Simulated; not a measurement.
# Single-point calculation, with input and output: Ta

System: Ta (18 atoms in the cell).
Method: DFT PBE, scalar-relativistic, plane waves, PAW, no spin polarisation.

The structure derives from an entry of the Crystallography Open Database. It belongs to a series of runs on one base structure; here: bulk in the cell of the (4 1 1) plane. Figures and captions count atoms from 1; the log counts them from 0 in places.

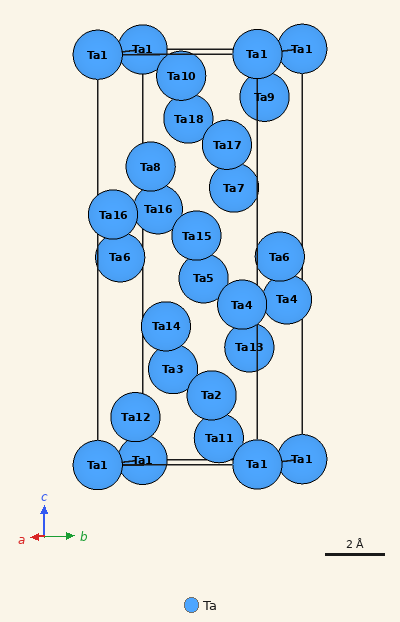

The input geometry (spheres-only view of the cell of the calculation, seen at an oblique angle; atoms are numbered from 1 in the order of the input). An atom can appear more than once, as a periodic image.

Input
```yaml
crystal:
  lattice:
    - [4.6934773197, 0.0, 0.0]
    - [-2.3467386599, 4.9781844602, 0.0]
    - [0.0, 0.0, 14.0804319592]
  atoms:
    - { symbol: Ta, position: [0.0, 0.0, 0.0] }
    - { symbol: Ta, position: [0.8333333333, 0.6666666667, 0.1666666667] }
    - { symbol: Ta, position: [0.1111111111, 0.2222222222, 0.2222222222] }
    - { symbol: Ta, position: [0.9444444444, 0.8888888889, 0.3888888889] }
    - { symbol: Ta, position: [0.2222222222, 0.4444444444, 0.4444444444] }
    - { symbol: Ta, position: [0.5, 1.0, 0.5] }
    - { symbol: Ta, position: [0.3333333333, 0.6666666667, 0.6666666667] }
    - { symbol: Ta, position: [0.6111111111, 0.2222222222, 0.7222222222] }
    - { symbol: Ta, position: [0.4444444444, 0.8888888889, 0.8888888889] }
    - { symbol: Ta, position: [0.7222222222, 0.4444444444, 0.9444444444] }
    - { symbol: Ta, position: [0.2777777778, 0.5555555556, 0.0555555556] }
    - { symbol: Ta, position: [0.5555555556, 0.1111111111, 0.1111111111] }
    - { symbol: Ta, position: [0.3888888889, 0.7777777778, 0.2777777778] }
    - { symbol: Ta, position: [0.6666666667, 0.3333333333, 0.3333333333] }
    - { symbol: Ta, position: [0.7777777778, 0.5555555556, 0.5555555556] }
    - { symbol: Ta, position: [0.0555555556, 0.1111111111, 0.6111111111] }
    - { symbol: Ta, position: [0.8888888889, 0.7777777778, 0.7777777778] }
    - { symbol: Ta, position: [0.1666666667, 0.3333333333, 0.8333333333] }
basis:
  ecutwfc: 420
kpoints:
  mp_grid: { grid: [8, 8, 4] }
hamiltonian:
  xc: pbe
scf:
  occupations: { method: gaussian, width: 0.1 }
output:
  forces: true
  stress: true
  eigenvalues: true
```

Run as:
```bash
dft run input.yaml --threads 4 --pin off --max-ram 11264MiB --backend cpu --events-out ev --progress --plain --runs-dir out
```

Output
```
Engine: dft, aarch64-unknown-linux-gnu
Pseudopotentials: kind: paw
Pseudopotential: Ta, paw, valence charge 13, recommended cutoff 420 eV (normal), Ta.paw
Functional definition: PBE
  parameter kappa = 0.804
  parameter beta = 0.06672455060314922
  exchange = pbe_x(kappa = kappa, mu = beta*pi^2/3)
  correlation = pbe_c(beta = beta)
Crystal: 18 atoms, lattice volume = 328.989 Å³
Basis set: ecut = 420 eV, 6449 PW (Γ), exchange–correlation on 64×80×192 points (8 copies of the dense FFT grid, shifted against one another)
Bands: 141, of which v1, the nominal top of the filled ones, is band 117 counted from 1 (116 counted from 0)
Symmetry: 72 space group operations
Space group: Im-3m (ITA 229), of the structure as read, at distance tolerance 6.9e-5 Å
k-points: 78 of 256
Non-local potential: Ta, projectors of the file, l = 0: 3, l = 1: 2, l = 2: 2, l = 3: 1
PAW form: soft (Blöchl's): semilocal exchange-correlation on the pseudo side does not see the compensation charge
PAW one-centre angular grid: Ta, 590 points (default); XC on 64 Gauss nodes
Initial density: superposition of atomic densities (neutral atoms: chi_scale 0, normalization atom), corrected by the library's trained network
Initial wavefunctions: pseudopotential atomic-orbital guess
Functional: x = pbe(κ = 0.804, μ = 0.2195149727645171), c = pbe(β = 0.06672455060314922)
SCF iter   1: F=—  HF=-178780.587078 eV  |F-HF|=—  |Δ(HF+E_count)|=         —  Δρ=2.06e-3  dr2=4.18e-3  ethr=1.77e-3  ⟨swp⟩=6.1  Hψ=44188  notcnv=0  defer=22
preconditioner: auto → Kerker (q_TF=auto, 2.578 Å⁻¹)  [metal: Δε(μ)=0.001 eV  Ē_g=4.116 eV  σ=0.100 eV  W_gap=0.01  n_scr=94 (ndim 8)  ℏωp=19.4 eV  f_vac=0.000  D(μ)=22.06/eV (n_scr^D=236)]
SCF iter   2: F=—  HF=-178780.585438 eV  |F-HF|=—  |Δ(HF+E_count)|=   1.64e-3  Δρ=1.21e-3  dr2=1.71e-3  ethr=1.79e-6  ⟨swp⟩=2.4  Hψ=21641  notcnv=0  defer=46
SCF iter   3: F=—  HF=-178780.587198 eV  |F-HF|=—  |Δ(HF+E_count)|=   1.76e-3  Δρ=1.43e-4  dr2=3.03e-5  ethr=7.32e-7  ⟨swp⟩=2.0  Hψ=12482  notcnv=0  defer=46
SCF iter   4: F=—  HF=-178780.587163 eV  |F-HF|=—  |Δ(HF+E_count)|=   3.52e-5  Δρ=3.51e-5  dr2=2.11e-6  ethr=1.29e-8  ⟨swp⟩=2.7  Hψ=19943  notcnv=0  defer=46
iter 5 did not close the SCF: its close was put off for the readings that it lacked (scf_convergence_deferred on its scf_iter line)
SCF iter   5: F=-178780.587164 eV  HF=-178780.587164 eV  |F-HF|=5.30e-9  |Δ(HF+E_count)|=   7.77e-7  Δρ=2.90e-6  dr2=1.24e-8  ethr=9.03e-10  ⟨swp⟩=2.1  Hψ=13820  notcnv=0  defer=47
SCF iter   6: F=-178780.587164 eV  HF=-178780.587164 eV  |F-HF|=0.00e0  |Δ(HF+E_count)|=   1.02e-7  Δρ=4.15e-7  dr2=1.93e-10  ethr=5.29e-12  ⟨swp⟩=9.4  Hψ=42170  notcnv=0
SCF 1 converged in 6 iterations: F = -178780.587164 eV  dr2 = 1.93e-10
  greatest PAW one-centre occupation: 0.999 electrons in one spin orbital (limit 2), on the Ta atom at site 17 (counted from 0), in its partial waves of l = 0
SCF converged after 6 iterations
Free energy (F): -178780.587164 eV
Harris-Foulkes:  -178780.587164 eV  (|F-HF|=0.00e0)
Internal energy: -178780.476761 eV  (E = F + TS)
E sigma→0 (E₀):  -178780.531962 eV
Entropy (-TS):   -0.110403 eV (-6.133 meV/atom)
Fermi energy:    18.324739 eV
--- Per-component energies (eV) ---
  E_band       = -1934.646495
  E_kinetic    = 6581.161170
  E_local      = -10004.527255  (includes V_loc(G=0)·N_el)
  E_nonlocal   = 265.183455
  E_hartree    = 3463.323540
  E_xc         = -3930.276840
  E_vxc        = -3670.217460  (∫ρ·V_xc dr)
  E_paw        = -151138.760981  (= ΣΔE_a)
  E_vpaw       = -2032.895658  (= ΣTr[D̂ρ^β])
  E_aug_tail   = 0.002390  (compensation charges beyond the density's cutoff)
  E_ewald      = -24016.582240
  E_smearing   = -0.110403  (= −TS)
  E_closure    = -0.000000  (closes the sum)
  Σ components = -178780.587164   (vs F -178780.587164, Δ=0.00e0)
--- Forces (eV/Å), atoms counted from 1 ---
  atom   1  Ta    -0.00000000    -0.00000000     0.00000000
  atom   2  Ta    -0.00000000     0.00000000     0.00000000
  atom   3  Ta    -0.00000000     0.00000000     0.00000000
  atom   4  Ta    -0.00000000    -0.00000000    -0.00000000
  atom   5  Ta    -0.00000000    -0.00000000     0.00000000
  atom   6  Ta     0.00000000    -0.00000000    -0.00000000
  atom   7  Ta    -0.00000000    -0.00000000     0.00000000
  atom   8  Ta    -0.00000000    -0.00000000     0.00000000
  atom   9  Ta    -0.00000000    -0.00000000    -0.00000000
  atom  10  Ta    -0.00000000    -0.00000000     0.00000000
  atom  11  Ta     0.00000000    -0.00000000     0.00000000
  atom  12  Ta     0.00000000    -0.00000000     0.00000000
  atom  13  Ta    -0.00000000    -0.00000000     0.00000000
  atom  14  Ta     0.00000000    -0.00000000     0.00000000
  atom  15  Ta     0.00000000     0.00000000    -0.00000000
  atom  16  Ta     0.00000000     0.00000000     0.00000000
  atom  17  Ta     0.00000000    -0.00000000     0.00000000
  atom  18  Ta     0.00000000     0.00000000     0.00000000
  max |Σ_I F_I| component: 3.44e-25 eV/Å
--- Stress (GPa, compression-positive) ---
        0.042581      -0.000000       0.000000
       -0.000000       0.246498      -0.022062
        0.000000      -0.022062      -0.076463
  P = ⅓ Tr σ = 0.0709 GPa (0.709 kbar)
--- Band table (eV; the first three rows and the last of 78) ---
  k-point 0: bands = ["-48.7803", "-48.7528", "-48.7528", "-48.6919", "-48.6919", "-48.6716", "-48.6712", "-48.6712", "-48.6681", "-48.6681", "-48.6578", "-48.6578", "-48.6413", "-48.6413", "-48.6397", "-48.6397", "-48.6267", "-48.6267", "-15.8709", "-15.7289", "-15.7289", "-15.7027", "-15.7027", "-15.6486", "-15.6486", "-15.6454", "-15.6454", "-15.5875", "-15.5875", "-15.5308", "-15.5308", "-15.5279", "-15.5279", "-15.4589", "-15.4589", "-15.4477", "-15.4477", "-15.3969", "-15.3969", "-15.3705", "-15.3705", "-15.1984", "-15.1984", "-15.1746", "-15.1746", "-15.1434", "-15.1434", "-15.1120", "-15.0824", "-15.0824", "-15.0811", "-15.0811", "-15.0356", "-15.0356", "-15.0268", "-15.0268", "-15.0009", "-15.0009", "-14.9231", "-14.9231", "-14.8900", "-14.8900", "-14.8830", "-14.8830", "-14.8374", "-14.8374", "-14.8048", "-14.8048", "-14.7536", "-14.7502", "-14.7472", "-14.7469", "10.4895", "11.6402", "11.6402", "14.0234", "14.1808", "14.1808", "15.0715", "15.0715", "15.6299", "15.6299", "15.6997", "15.6997", "15.9343", "15.9343", "16.0333", "16.0333", "16.1677", "16.1677", "16.3036", "16.3036", "16.4939", "16.4939", "16.7554", "16.7554", "16.8329", "16.8903", "16.8903", "16.9051", "16.9051", "17.1814", "17.1814", "17.3131", "17.3131", "17.3138", "17.3138", "17.5339", "17.5339", "18.0104", "18.0104", "18.1453", "18.1453", "18.4736", "18.4736", "18.4835", "18.4835", "18.6692", "18.6692", "18.7029", "18.7029", "18.7891", "18.7891", "19.0653", "19.0670", "19.0683", "19.8537", "19.9698", "19.9698", "20.2211", "20.2211", "20.9382", "20.9382", "20.9916", "20.9916", "21.5282", "21.5282", "21.6919", "21.6919", "22.1643", "22.2894"]
  k-point 1: bands = ["-48.7785", "-48.7644", "-48.7391", "-48.7079", "-48.6767", "-48.6715", "-48.6714", "-48.6708", "-48.6694", "-48.6664", "-48.6613", "-48.6538", "-48.6510", "-48.6446", "-48.6352", "-48.6341", "-48.6282", "-48.6270", "-15.8606", "-15.7848", "-15.7105", "-15.6812", "-15.6798", "-15.6725", "-15.6409", "-15.6295", "-15.5997", "-15.5973", "-15.5911", "-15.5810", "-15.5558", "-15.5441", "-15.5233", "-15.4975", "-15.4709", "-15.4545", "-15.4138", "-15.3722", "-15.3548", "-15.3351", "-15.3188", "-15.2869", "-15.1851", "-15.1643", "-15.1592", "-15.1540", "-15.1382", "-15.1175", "-15.1175", "-15.1159", "-15.1107", "-15.0990", "-15.0617", "-15.0167", "-15.0101", "-15.0092", "-14.9623", "-14.9531", "-14.9501", "-14.9135", "-14.8978", "-14.8922", "-14.8903", "-14.8863", "-14.8318", "-14.8280", "-14.7984", "-14.7819", "-14.7652", "-14.7621", "-14.7534", "-14.7530", "10.5659", "11.1555", "12.2207", "13.5322", "14.0934", "14.6321", "14.7716", "15.4856", "15.5222", "15.5907", "15.7049", "15.8473", "15.8969", "15.9429", "16.0403", "16.0982", "16.1624", "16.1790", "16.2134", "16.2955", "16.5178", "16.6754", "16.7006", "16.7500", "16.7769", "16.8218", "16.8249", "16.9094", "17.0142", "17.0596", "17.0876", "17.1457", "17.2444", "17.3158", "17.4063", "17.5115", "17.5504", "17.9266", "17.9362", "17.9416", "18.2471", "18.3904", "18.4596", "18.5310", "18.5791", "18.5934", "18.7581", "18.8375", "18.9171", "18.9936", "19.0369", "19.0504", "19.1253", "19.1555", "19.5783", "19.7427", "20.1657", "20.3995", "20.4231", "20.4662", "20.5281", "20.7329", "21.0615", "21.4124", "21.5522", "21.7376", "22.0772", "22.1741", "22.1976"]
  k-point 2: bands = ["-48.7731", "-48.7731", "-48.7239", "-48.7239", "-48.6715", "-48.6715", "-48.6703", "-48.6703", "-48.6641", "-48.6641", "-48.6629", "-48.6629", "-48.6493", "-48.6493", "-48.6312", "-48.6312", "-48.6293", "-48.6293", "-15.8308", "-15.8308", "-15.7032", "-15.7032", "-15.6423", "-15.6423", "-15.6269", "-15.6269", "-15.6057", "-15.6057", "-15.5863", "-15.5863", "-15.5720", "-15.5720", "-15.5385", "-15.5385", "-15.4575", "-15.4575", "-15.3733", "-15.3733", "-15.3268", "-15.3268", "-15.2388", "-15.2388", "-15.2384", "-15.2384", "-15.1749", "-15.1749", "-15.1553", "-15.1553", "-15.1328", "-15.1328", "-15.0884", "-15.0884", "-15.0269", "-15.0269", "-14.9819", "-14.9819", "-14.9578", "-14.9578", "-14.9443", "-14.9443", "-14.9151", "-14.9151", "-14.8614", "-14.8614", "-14.8168", "-14.8168", "-14.7872", "-14.7872", "-14.7701", "-14.7701", "-14.7644", "-14.7644", "10.7914", "10.7914", "12.8644", "12.8644", "14.2999", "14.2999", "15.2814", "15.2814", "15.4472", "15.4472", "15.9769", "15.9769", "16.0413", "16.0413", "16.0948", "16.0948", "16.1514", "16.1514", "16.1635", "16.1635", "16.4700", "16.4700", "16.7703", "16.7703", "16.8014", "16.8014", "16.8037", "16.8037", "17.0423", "17.0423", "17.1348", "17.1348", "17.2376", "17.2376", "17.3934", "17.3934", "17.6372", "17.6372", "17.9695", "17.9695", "18.3054", "18.3054", "18.4918", "18.4918", "18.5255", "18.5255", "18.9562", "18.9562", "19.0010", "19.0010", "19.2959", "19.2959", "19.4365", "19.4365", "19.4428", "19.4428", "20.0394", "20.0394", "20.2612", "20.2612", "20.6830", "20.6830", "21.0609", "21.0609", "21.8555", "21.8555", "22.0625", "22.0625", "22.2891"]
  k-point 77: bands = ["-48.7218", "-48.7218", "-48.6940", "-48.6940", "-48.6883", "-48.6883", "-48.6788", "-48.6788", "-48.6771", "-48.6771", "-48.6665", "-48.6665", "-48.6634", "-48.6634", "-48.6528", "-48.6528", "-48.6339", "-48.6339", "-15.8088", "-15.8088", "-15.7762", "-15.7762", "-15.7201", "-15.7201", "-15.6762", "-15.6762", "-15.6720", "-15.6720", "-15.6127", "-15.6127", "-15.5849", "-15.5849", "-15.4052", "-15.4052", "-15.3700", "-15.3700", "-15.3523", "-15.3523", "-15.3429", "-15.3429", "-15.1919", "-15.1919", "-15.1738", "-15.1738", "-15.1350", "-15.1350", "-15.1323", "-15.1323", "-15.1109", "-15.1109", "-15.0836", "-15.0836", "-15.0786", "-15.0786", "-15.0297", "-15.0297", "-14.9533", "-14.9533", "-14.9256", "-14.9256", "-14.9070", "-14.9070", "-14.8519", "-14.8519", "-14.8248", "-14.8248", "-14.8230", "-14.8230", "-14.7903", "-14.7903", "-14.7837", "-14.7837", "13.0047", "13.0047", "14.1882", "14.1882", "14.2488", "14.2488", "14.2997", "14.2997", "14.5515", "14.5515", "14.6277", "14.6277", "14.9765", "14.9765", "15.4774", "15.4774", "15.7346", "15.7346", "16.4818", "16.4818", "16.9270", "16.9270", "17.0475", "17.0475", "17.1236", "17.1236", "17.2963", "17.2963", "17.2964", "17.2964", "17.4408", "17.4408", "17.6132", "17.6132", "17.6379", "17.6379", "17.6967", "17.6967", "17.7128", "17.7128", "17.9493", "17.9493", "17.9765", "17.9765", "18.2072", "18.2072", "18.3287", "18.3287", "18.8212", "18.8212", "18.8424", "18.8424", "19.5777", "19.5777", "19.5796", "19.5796", "20.6738", "20.6738", "21.0027", "21.0027", "21.2696", "21.2696", "21.4461", "21.4461", "21.4902", "21.4902", "21.6587", "21.6587", "21.7281"]
```

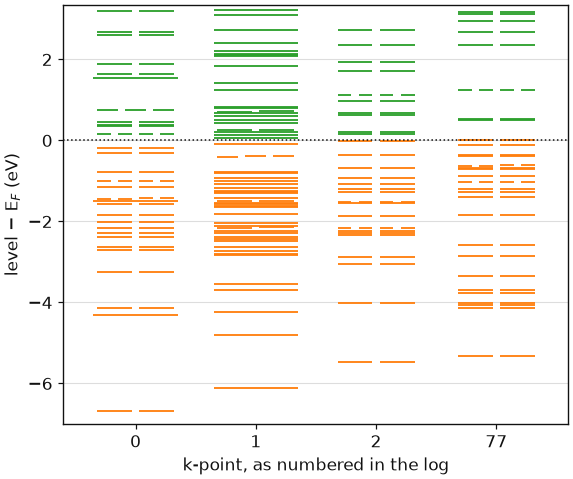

Kohn–Sham levels near the Fermi level (dotted) at the few k-points that the log prints; levels within 0.02 eV of each other stand side by side. The system is metallic on the full mesh.

Results in brief

| quantity | value |
| --- | --- |
| outcome | converged |
| space group (tolerance 0.01 Å) | Im-3m (229) |
| electrons treated | 234 |
| free energy | −178780.5872 eV |
| Fermi energy | 18.325 eV |
| gap on the k-point mesh | none (metallic) |
| pressure | 0.07 GPa |
| largest force (length of the vector) | under 0.001 eV/Å |
| hardware | 4 threads of Arm Neoverse N1, 24 GiB of memory available, shared host |
| wall time | 2 min (CPU time 8.1 min) |
| peak memory | 2.8 GiB |

Spin–orbit coupling is left out, which matters for Ta.
